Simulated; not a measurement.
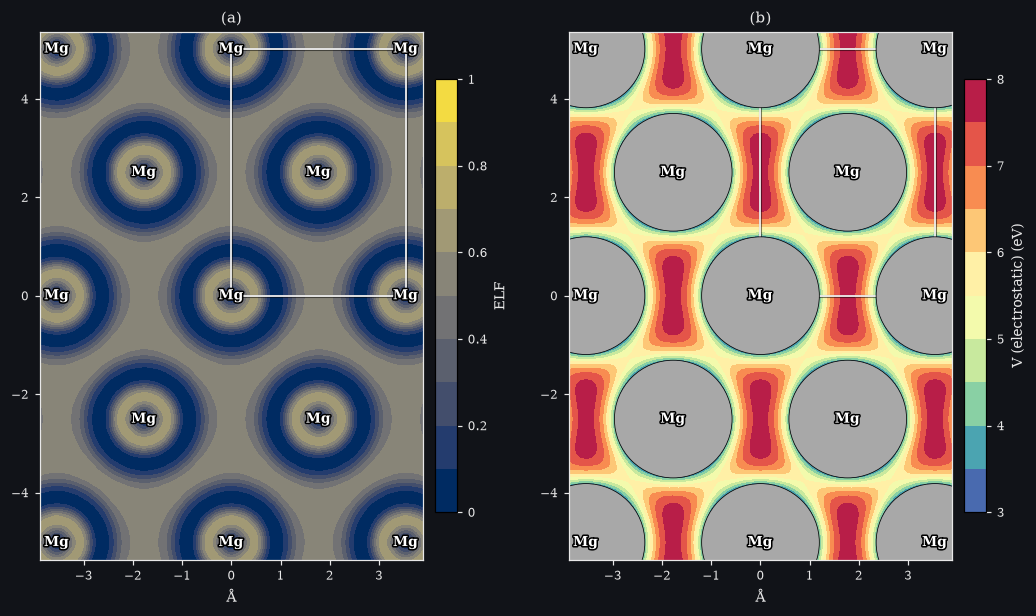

*Mg. (a) electron localisation function; (b) electrostatic potential energy of an electron on the (101) plane of the conventional cell. Grey discs cover the atomic cores in the potential map.*

Space group Im-3m; a structure from a database of computed crystals, not necessarily the ambient phase.

All numbers below come from an electronic-structure code Kohn-Sham DFT of a periodic cell, BLYP, built-in PAW accurate.

Core electrons are frozen (PAW), and the valence fields are smoothed inside the atomic spheres.

**What do the fields say about this system?**

The section cuts through Mg sites. Mg–Mg (3.07 Å): the ELF reaches about 0.55 near the midpoint. The features right at Mg lie inside the PAW spheres, where the map follows smoothed inner orbitals and isn't to be read closely. Outside the cores the potential energy rises away from the atoms and is highest about 1.8 Å from the nearest atoms; its zero is arbitrary.

The BLYP single point behind this took 1.2 s of wall time on one thread of Arm Neoverse V2, with a peak memory of 0.28 GiB. The host was shared, so the time is rough. The program was a development build.
